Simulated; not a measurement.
# Which axis? Three views of LuPO₄

LuPO₄ (space group I4₁/amd, No. 141), with a = 6.793 Å and c = 5.940 Å. The picture shows the structure after relaxing cell and atoms with PBEsol.

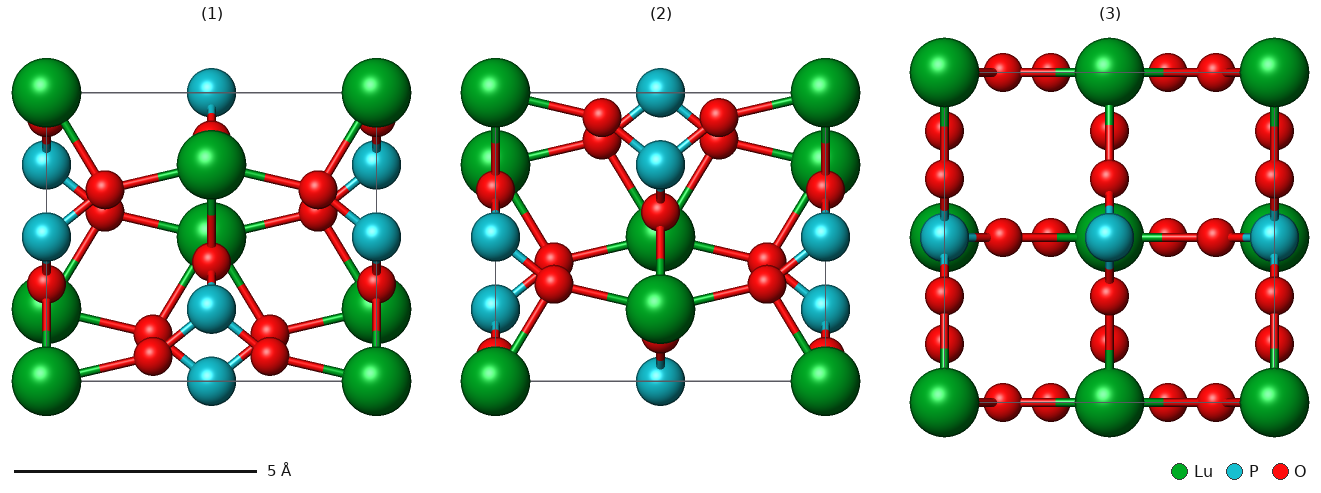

**Which panel looks down c?** Panel (3). Down c the outline of a tetragonal cell is a square, 6.79 Å on a side. The other two show rectangles of 6.79 by 5.94 Å.

Atoms that lie behind one another merge in such a view: the 47 balls drawn show at 29 places down a, 29 places down b and 33 places down c.

Cost of the run (cell relaxation, PBEsol, LuPO4, 12 atoms, k-mesh 6×6×6, cutoff 420 eV): 35 s of wall time on 4 threads of Arm Neoverse V2, shared host.
